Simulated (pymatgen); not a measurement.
# X-ray and neutron powder patterns of Ba₂CdSe₃

Ba₂CdSe₃, orthorhombic, space group Pnma (No. 62), a = 9.225 Å, b = 4.482 Å and c = 17.871 Å. The two patterns below are simulations from the same structure, for X-rays of 0.1766 Å and neutrons of 2.41 Å (without magnetic scattering). The axis Q = 4π sin θ/λ doesn’t depend on the wavelength, so lines of the same planes stand at the same place.

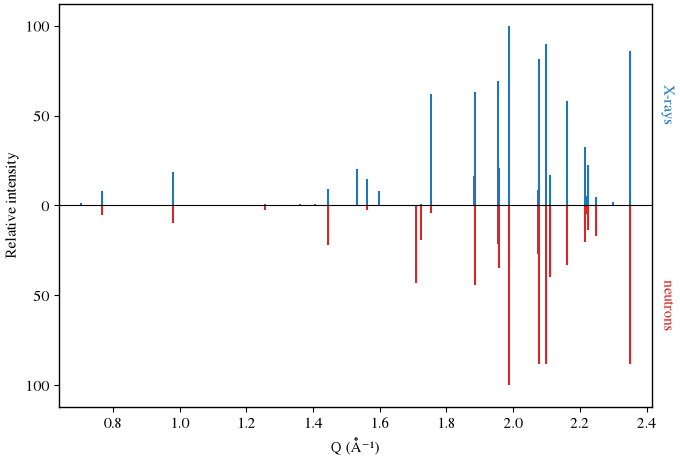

(211), at d = 3.164 Å, is the strongest line with both in the range shown. (013) goes from 62 % with X-rays to 4 % with neutrons. X-rays scatter from electrons, so Ba with 56 of them outweighs Se with 34, and the atoms' scattering falls off towards high Q. Neutrons scatter from nuclei, without such a fall-off, and with scattering lengths that have nothing to do with the number of electrons: 5.1 fm for Ba, 4.9 fm for Cd and 8.0 fm for Se. Both patterns are scaled to their strongest line in the range shown; lines under about 2 % are missing.

Wall times of the underlying runs (pymatgen, Ba2CdSe3), all on 1 thread of AMD EPYC 7R43 (Zen 3), shared host:

| run | wall time |
| --- | --- |
| X-ray powder pattern | 2.2 s |
| neutron powder pattern | 1.7 s |
